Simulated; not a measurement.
# Thermal expansion of SrCl₂

SrCl₂ in the cubic space group Fm3̄m, with a = 7.039 Å. Computed with PBE phonons from Quantum ESPRESSO in the quasi-harmonic approximation.

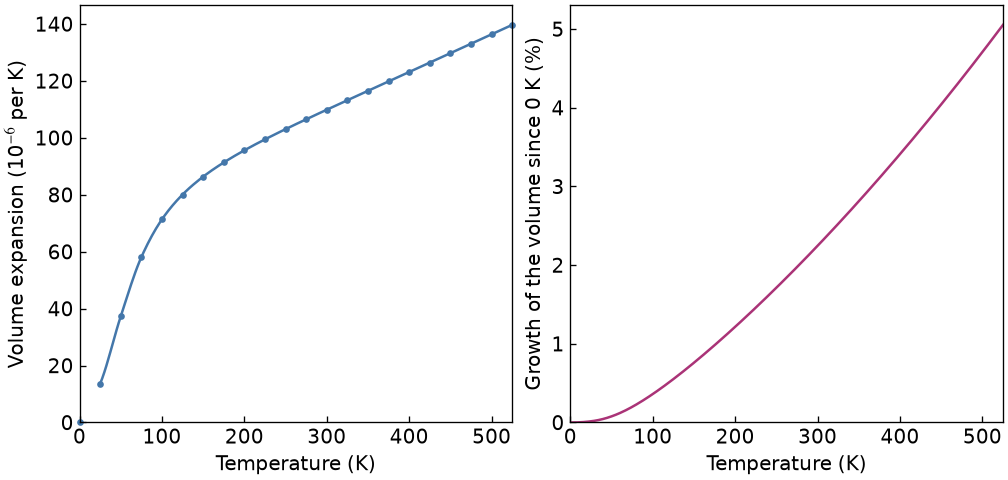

At 300 K the volume grows by 109.9 × 10⁻⁶ per kelvin, which is 36.6 × 10⁻⁶ for a length. From 0 to 525 K the volume grows by 5.05 % in all. These are quasi-harmonic values: phonons at several volumes, no other anharmonic effects.

Wall times in the study that this comes from, which may hold more runs than are used here (PBE, SrCl2, cutoff 40 Ry), on shared hosts:

| program | run | atoms | k-mesh | supercell | hardware | runs | wall time |
| --- | --- | --- | --- | --- | --- | --- | --- |
| Quantum ESPRESSO's pw.x | SCF | 3 | 4×4×4 | – | 8 MPI ranks of Arm Neoverse V2 | 1 | 2.6 s |
| Quantum ESPRESSO's pw.x | cell relaxation | 3 | 6×6×6 | – | 8 MPI ranks of Arm Neoverse V2 | 1 | 17 s |
| Quantum ESPRESSO's pw.x | SCF | 3 | 8×8×8 | – | 8 MPI ranks of Arm Neoverse V2 | 6 | 6.2 to 7.8 s each |
| Quantum ESPRESSO's ph.x | phonons by linear response | 3 | 8×8×8 | – | 8 MPI ranks of Arm Neoverse V2 | 6 | 2.4 to 2.9 min each |
| Quantum ESPRESSO's pw.x | SCF | 24 in the unit cell | 2×2×2 | 2×2×2 | 4 MPI ranks of Arm Neoverse V2 | 7 | 4.5 to 5.2 min each |

Each time is that of one step. Some steps read the files of earlier runs, which need not all be listed here.

[This study's Quantum ESPRESSO runs used version 7.5.]
